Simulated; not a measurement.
# Cd₃P₂ seen along its three axes

Cd₃P₂, tetragonal, space group P4₂/nmc (No. 137); a = 8.790 Å and c = 12.338 Å. This is the relaxed structure, by r²SCAN.

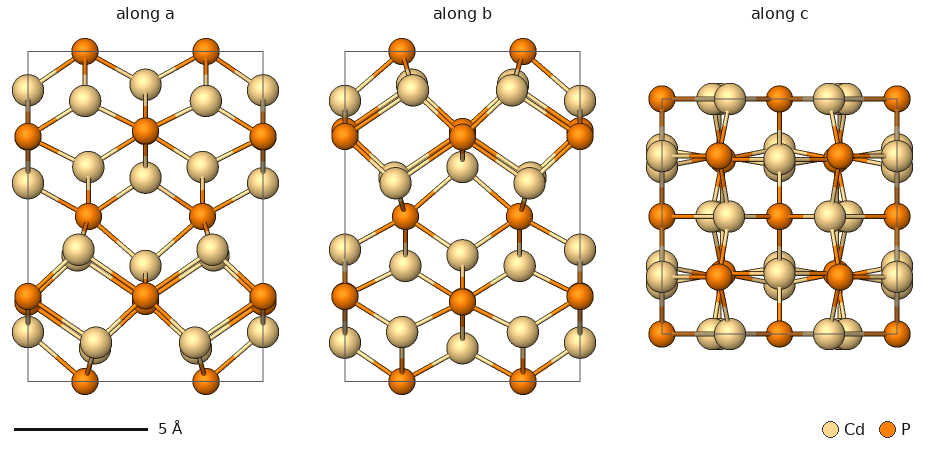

Down c the outline of the cell is a square, 8.79 Å on a side. The other two views show the cell's height c = 12.34 Å.

Atoms that lie behind one another merge in such a view: the 66 balls drawn show at 36 places down a, 38 places down b and 53 places down c.

The structure is taken as given: this run doesn't tell whether it is the form that the compound takes at room conditions.

Run time: 5.6 min on 8 threads of Arm Neoverse V1, shared host (cell relaxation, r2SCAN, Cd3P2, 40 atoms, k-mesh 5×5×3, cutoff 500 eV).
